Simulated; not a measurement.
# GeO₂ (singlet): one geometry, many settings

What do other methods and options give for GeO₂ (singlet) at this geometry, and how long do they take?

The runs use an electronic-structure code, Gaussian basis; the settings change from run to run.

28 further runs of the same task are left out: 12 for a known fault of the program, 2 that didn't finish, 14 set aside as unsound or not needed.

## Step 1: The geometry

The geometry is a PBE0/def2-TZVP stationary point (not a proven minimum). No spin-orbit coupling is included. The filled d shell of Ge may be among the frozen orbitals whatever the setting's name suggests; the logs give the count.

3 atoms, charge 0, spin multiplicity 1.

Atoms are counted from 1 here; the program's logs count them from 0.

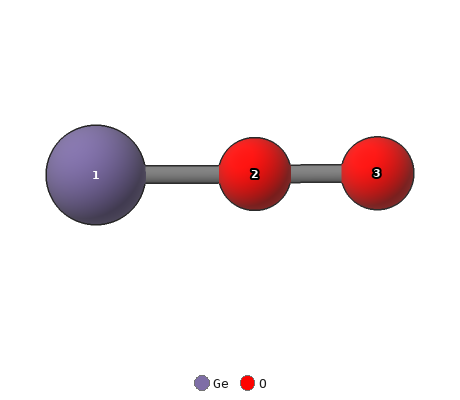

The structure; germanium purple, oxygen red; atoms are numbered from 1 in the order of the file.

As a file:

```xyz
3
charge 0, multiplicity 1
Ge    0.0000    0.0000    1.5459
O     0.0000    0.0000   -0.1271
O     0.0000    0.0000   -1.4188
```

## Step 2: BCCD(T) on RHF/6-31G

Contents of in.yaml:

```yaml
crystal:
  periodic: [false, false, false]
  atoms:
    - {symbol: Ge, position_ang: [0.000000, 0.000000, 1.545900]}
    - {symbol: O, position_ang: [0.000000, 0.000000, -0.127100]}
    - {symbol: O, position_ang: [0.000000, 0.000000, -1.418800]}
basis:
  gaussian: {orbitals: 6-31G}
magnetization: {spin_polarized: false}
correlation: {method: bccd_t, electrons: outside_noble_gas}
```

The run is started by

```sh
$ dft run in.yaml --threads 1 --pin off --events-out ev --progress --plain --max-ram 2393MiB
```

Log:

```text
Functional definition: HF
  name "HF"
  cite "Fock, Z. Phys. 61, 126 (1930) doi:10.1007/BF01340294"
  parent pbe
  exchange = exact_x
  correlation = 0
408 factors; integrals over basis functions are off by at most 5.5e-4 eV
mean field evaluation 1: about -60527.2795 eV, gradient 3.8e1 eV
mean field evaluation 2: about -60527.2997 eV, gradient 3.8e1 eV
mean field evaluation 4: about -60531.7137 eV, gradient 6.9e0 eV
mean field evaluation 8: about -60531.9297 eV, gradient 1.1e-1 eV
mean field evaluation 16: about -60531.6886 eV, gradient 6.9e0 eV
mean field -60531.92832134 eV, -2224.5073357944 hartree, gradient 1.8e-6 eV, S^2 0.000000; 0 other end points of the search recorded, 0 dependent functions left out; unrestricted orbitals would lower it
mean field evaluation 32: about -60532.9972 eV, gradient 5.1e-1 eV
unrestricted determinant -60533.02303588 eV, -2224.5475658117 hartree, S^2 0.9274
16 core orbitals not correlated: weight in the atoms' cores, before any rotation towards them, 0.972 or more for the frozen orbitals, at most 0.019 for the correlated occupied ones
reference -60531.92832134 eV, -2224.5073357944 hartree; 8, 8 occupied and 23, 23 virtual orbitals, 408 factors
second order -9.22698633 eV of doubles, -0.00000000 eV of singles
cycle   1  -6.69258509 eV  change     2.5e0 eV  update   3.7e-1
cycle   2  -8.65131027 eV  change    -2.0e0 eV  update   4.8e-1
cycle   3  -8.89495855 eV  change   -2.4e-1 eV  update   1.0e-1
cycle   4  -8.93959916 eV  change   -4.5e-2 eV  update   7.5e-2
cycle   5  -8.86609012 eV  change    7.4e-2 eV  update   2.1e-2
cycle   6  -8.85910169 eV  change    7.0e-3 eV  update   8.2e-3
cycle   7  -8.86722228 eV  change   -8.1e-3 eV  update   3.4e-3
cycle   8  -8.86248829 eV  change    4.7e-3 eV  update   1.1e-3
cycle   9  -8.86258110 eV  change   -9.3e-5 eV  update   2.6e-4
cycle  10  -8.86278649 eV  change   -2.1e-4 eV  update   1.1e-4
cycle  11  -8.86269852 eV  change    8.8e-5 eV  update   5.0e-5
cycle  12  -8.86266065 eV  change    3.8e-5 eV  update   1.8e-5
cycle  13  -8.86264569 eV  change    1.5e-5 eV  update   6.8e-6
cycle  14  -8.86264168 eV  change    4.0e-6 eV  update   2.2e-6
perturbative correction -0.85949270 eV, -0.0315857743 hartree
Total energy: -60541.65045572 eV, -2224.8646176431 hartree
```

Wall time 1.2 s (1 thread of Arm Neoverse V2, shared host).

From the report: correlation -9.7221 eV; largest double amplitude 0.11.

## Step 3: BCCD on UHF/STO-3G

Contents of in.yaml:

```yaml
crystal:
  periodic: [false, false, false]
  atoms:
    - {symbol: Ge, position_ang: [0.000000, 0.000000, 1.545900]}
    - {symbol: O, position_ang: [0.000000, 0.000000, -0.127100]}
    - {symbol: O, position_ang: [0.000000, 0.000000, -1.418800]}
basis:
  gaussian: {orbitals: STO-3G}
magnetization: {spin_polarized: true, initial_magnetization: 0}
correlation: {method: bccd, electrons: valence}
accuracy: high
scf: {lower_state_search: light}
output: {forces: true}
```

Same command.

Log:

```text
Functional definition: HF
  name "HF"
  cite "Fock, Z. Phys. 61, 126 (1930) doi:10.1007/BF01340294"
  parent pbe
  exchange = exact_x
  correlation = 0
402 factors; integrals over basis functions are off by at most 1.3e-8 eV
mean field evaluation 1: about -59840.2135 eV, gradient 2.0e1 eV
mean field evaluation 2: about -59840.3693 eV, gradient 2.0e1 eV
mean field evaluation 4: about -59844.5704 eV, gradient 5.5e0 eV
mean field evaluation 8: about -59844.9128 eV, gradient 4.1e-2 eV
mean field evaluation 16: about -59844.9101 eV, gradient 3.9e-4 eV
mean field evaluation 32: about -59844.9101 eV, gradient 7.0e-8 eV
mean field evaluation 64: about -59846.1255 eV, gradient 2.5e0 eV
mean field evaluation 96: about -59844.9101 eV, gradient 1.6e-3 eV
mean field evaluation 128: about -59834.8916 eV, gradient 2.6e1 eV
mean field evaluation 160: about -59846.0689 eV, gradient 1.2e-4 eV
mean field evaluation 192: about -59846.6009 eV, gradient 2.2e-8 eV
mean field evaluation 224: about -59846.6009 eV, gradient 1.0e-8 eV
mean field evaluation 256: about -59843.7150 eV, gradient 4.2e0 eV
mean field evaluation 288: about -59846.6019 eV, gradient 2.6e-3 eV
mean field evaluation 320: about -59846.6009 eV, gradient 3.9e-2 eV
mean field evaluation 352: about -59846.6009 eV, gradient 6.4e-3 eV
mean field evaluation 384: about -59846.0645 eV, gradient 3.5e-1 eV
mean field evaluation 416: about -59840.9235 eV, gradient 2.3e0 eV
mean field evaluation 448: about -59846.0129 eV, gradient 1.4e0 eV
mean field evaluation 480: about -59846.6009 eV, gradient 3.7e-2 eV
mean field evaluation 512: about -59840.0339 eV, gradient 1.6e-3 eV
mean field evaluation 544: about -59838.8206 eV, gradient 7.8e-2 eV
mean field evaluation 576: about -59838.9007 eV, gradient 2.5e0 eV
mean field evaluation 608: about -59838.5600 eV, gradient 1.4e1 eV
mean field evaluation 640: about -59840.6546 eV, gradient 7.8e-2 eV
mean field evaluation 672: about -59838.3835 eV, gradient 6.8e-4 eV
mean field evaluation 704: about -59838.6741 eV, gradient 3.4e-3 eV
mean field evaluation 736: about -59840.4943 eV, gradient 2.1e-3 eV
mean field evaluation 768: about -59843.4509 eV, gradient 6.3e0 eV
mean field evaluation 800: about -59840.9317 eV, gradient 3.7e-2 eV
mean field evaluation 832: about -59837.8850 eV, gradient 4.0e-2 eV
mean field evaluation 864: about -59832.3330 eV, gradient 2.0e1 eV
mean field evaluation 896: about -59846.6009 eV, gradient 1.5e-2 eV
mean field evaluation 928: about -59846.6009 eV, gradient 2.8e-3 eV
mean field evaluation 960: about -59846.6008 eV, gradient 6.0e-2 eV
mean field evaluation 992: about -59846.0689 eV, gradient 1.4e-3 eV
mean field evaluation 1024: about -59841.6003 eV, gradient 6.4e0 eV
mean field evaluation 1056: about -59841.6126 eV, gradient 2.1e-1 eV
mean field -59846.60089274 eV, -2199.3220173250 hartree, gradient 1.5e-8 eV, S^2 0.928453; 19 other end points of the search recorded, 0 dependent functions left out
determinant -59846.60089274 eV, -2199.3220173250 hartree, with singles and doubles -59850.24967540 eV, -2199.4561076147 hartree
determinant -59846.06886917 eV, -2199.3024658194 hartree, with singles and doubles -59848.75847841 eV, -2199.4013071360 hartree
determinant -59844.91009720 eV, -2199.2598817352 hartree, with singles and doubles -59850.25822848 eV, -2199.4564219346 hartree
determinant -59841.77542602 eV, -2199.1446846938 hartree, with singles and doubles -59844.42556938 eV, -2199.2420756661 hartree
determinant -59846.60089274 eV, -2199.3220173250 hartree, with singles and doubles -59850.57510451 eV, -2199.4680669138 hartree
determinant -59844.91009720 eV, -2199.2598817352 hartree, with singles and doubles -59850.26319142 eV, -2199.4566043192 hartree
11 core orbitals not correlated: weight in the atoms' cores, before any rotation towards them, 1.000 or more for the frozen orbitals, at most 0.000 for the correlated occupied ones
reference -59846.60089274 eV, -2199.3220173250 hartree; 13, 13 occupied and 4, 4 virtual orbitals, 402 factors
second order -2.52987329 eV of doubles, -0.00000000 eV of singles
cycle   1  -2.18945550 eV  change     1.8e0 eV  update   3.9e-1
cycle   2  -3.69645489 eV  change    -1.5e0 eV  update   2.6e-1
cycle   3  -3.67335028 eV  change    2.3e-2 eV  update   4.9e-2
cycle   4  -3.63476473 eV  change    3.9e-2 eV  update   2.9e-2
cycle   5  -3.62146044 eV  change    1.3e-2 eV  update   1.8e-2
cycle   6  -3.60314435 eV  change    1.8e-2 eV  update   1.3e-2
cycle   7  -3.60486245 eV  change   -1.7e-3 eV  update   1.0e-2
cycle   8  -3.58954691 eV  change    1.5e-2 eV  update   8.8e-3
cycle   9  -3.58039352 eV  change    9.2e-3 eV  update   6.6e-3
cycle  10  -3.56920304 eV  change    1.1e-2 eV  update   5.0e-3
cycle  11  -3.56496963 eV  change    4.2e-3 eV  update   3.5e-3
cycle  12  -3.56455686 eV  change    4.1e-4 eV  update   2.9e-3
cycle  13  -3.56573762 eV  change   -1.2e-3 eV  update   2.4e-3
cycle  14  -3.56848854 eV  change   -2.8e-3 eV  update   2.0e-3
cycle  15  -3.56732256 eV  change    1.2e-3 eV  update   1.6e-3
cycle  16  -3.56864401 eV  change   -1.3e-3 eV  update   9.8e-4
cycle  17  -3.56629304 eV  change    2.4e-3 eV  update   6.5e-4
cycle  18  -3.56724174 eV  change   -9.5e-4 eV  update   5.2e-4
cycle  19  -3.56628092 eV  change    9.6e-4 eV  update   2.8e-4
cycle  20  -3.56597832 eV  change    3.0e-4 eV  update   2.0e-4
cycle  21  -3.56587129 eV  change    1.1e-4 eV  update   1.2e-4
cycle  22  -3.56567240 eV  change    2.0e-4 eV  update   9.0e-5
cycle  23  -3.56558005 eV  change    9.2e-5 eV  update   8.2e-5
cycle  24  -3.56552062 eV  change    5.9e-5 eV  update   7.3e-5
cycle  25  -3.56537756 eV  change    1.4e-4 eV  update   6.9e-5
cycle  26  -3.56513325 eV  change    2.4e-4 eV  update   6.4e-5
cycle  27  -3.56460566 eV  change    5.3e-4 eV  update   5.5e-5
cycle  28  -3.56429882 eV  change    3.1e-4 eV  update   3.3e-5
cycle  29  -3.56410286 eV  change    2.0e-4 eV  update   2.0e-5
cycle  30  -3.56406144 eV  change    4.1e-5 eV  update   1.1e-5
cycle  31  -3.56403662 eV  change    2.5e-5 eV  update   6.4e-6
cycle  32  -3.56405634 eV  change   -2.0e-5 eV  update   3.1e-6
cycle  33  -3.56405134 eV  change    5.0e-6 eV  update   1.6e-6
cycle  34  -3.56405601 eV  change   -4.7e-6 eV  update   1.1e-6
cycle  35  -3.56405663 eV  change   -6.2e-7 eV  update   7.8e-7
cycle  36  -3.56405560 eV  change    1.0e-6 eV  update   4.5e-7
cycle  37  -3.56405542 eV  change    1.8e-7 eV  update   2.9e-7
cycle  38  -3.56405573 eV  change   -3.1e-7 eV  update   2.1e-7
cycle  39  -3.56405532 eV  change    4.1e-7 eV  update   1.8e-7
cycle  40  -3.56405517 eV  change    1.5e-7 eV  update   1.3e-7
cycle  41  -3.56405501 eV  change    1.6e-7 eV  update   9.5e-8
cycle  42  -3.56405515 eV  change   -1.5e-7 eV  update   5.1e-8
cycle  43  -3.56405518 eV  change   -2.9e-8 eV  update   2.3e-8
cycle  44  -3.56405516 eV  change    2.5e-8 eV  update   1.3e-8
cycle  45  -3.56405517 eV  change   -1.3e-8 eV  update   7.2e-9
cycle  46  -3.56405516 eV  change    1.3e-8 eV  update   4.4e-9
cycle  47  -3.56405516 eV  change   -4.0e-9 eV  update   2.3e-9
cycle  48  -3.56405516 eV  change   -1.4e-9 eV  update   1.1e-9
cycle  49  -3.56405516 eV  change   7.4e-10 eV  update  6.6e-10
WARN: the results are in doubt because among natural orbitals full CI differs from the method by -0.666 eV
the calculation of the forces begins
Total energy: -59850.16494790 eV, -2199.4529939364 hartree
Atom 0 at     0.000000     0.000000     1.545900 Å, force     0.000000    -0.000000    -2.811186 eV/Å
Atom 1 at     0.000000     0.000000    -0.127100 Å, force    -0.000000     0.000000     4.993675 eV/Å
Atom 2 at     0.000000     0.000000    -1.418800 Å, force    -0.000000    -0.000000    -2.182489 eV/Å
Dipole moment:    -0.000000     0.000000     0.147883 e Å
In doubt: among natural orbitals full CI differs from the method by -0.666 eV
```

Wall time 7 s (1 thread of Arm Neoverse V2, shared host).

From the report: ⟨S²⟩ of the determinant 0.928 (pure singlet: 0.00); correlation -3.5641 eV; largest double amplitude 0.15. The determinant is far from a pure spin state, so its energy mixes those of several spin states (harmless only where they are near-degenerate, as at dissociation). Mind the lines of doubt at the end of the log.

[end of part 1 of 2]
